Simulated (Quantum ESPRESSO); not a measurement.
# Structure of ScAl₃

ScAl₃ (space group Pm3̄m, No. 221), a = 4.091 Å. This is the relaxed structure, by vdW-DF in Quantum ESPRESSO.

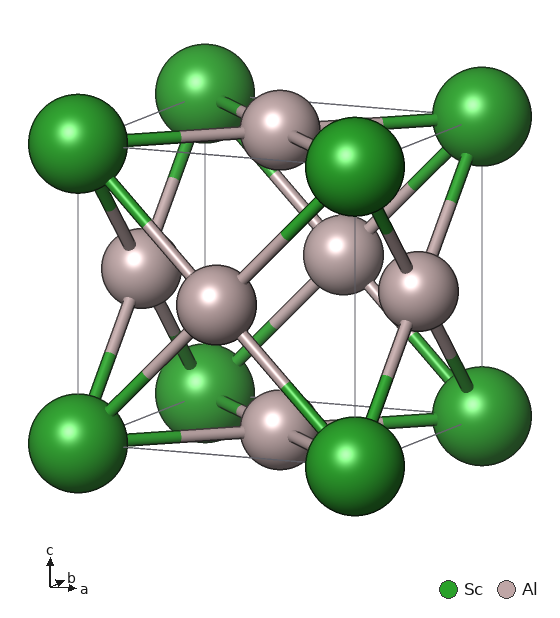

The frame is the conventional cell.

Each Sc has twelve Al neighbours, 2.89 Å away, at the corners of a regular cuboctahedron. Each Al has four Sc neighbours, 2.89 Å away, in a flat square.

With 1 formula unit in a cell of 68.5 Å³ the density is 3.05 g/cm³.

Cost of the run (Quantum ESPRESSO's pw.x, cell relaxation, vdW-DF-cx, ScAl3, 4 atoms, k-mesh 8×8×8, cutoff 1061.2 eV): 46 s of wall time on 8 MPI ranks of Arm Neoverse V2, shared host.

[This study's Quantum ESPRESSO runs used version 7.5.]
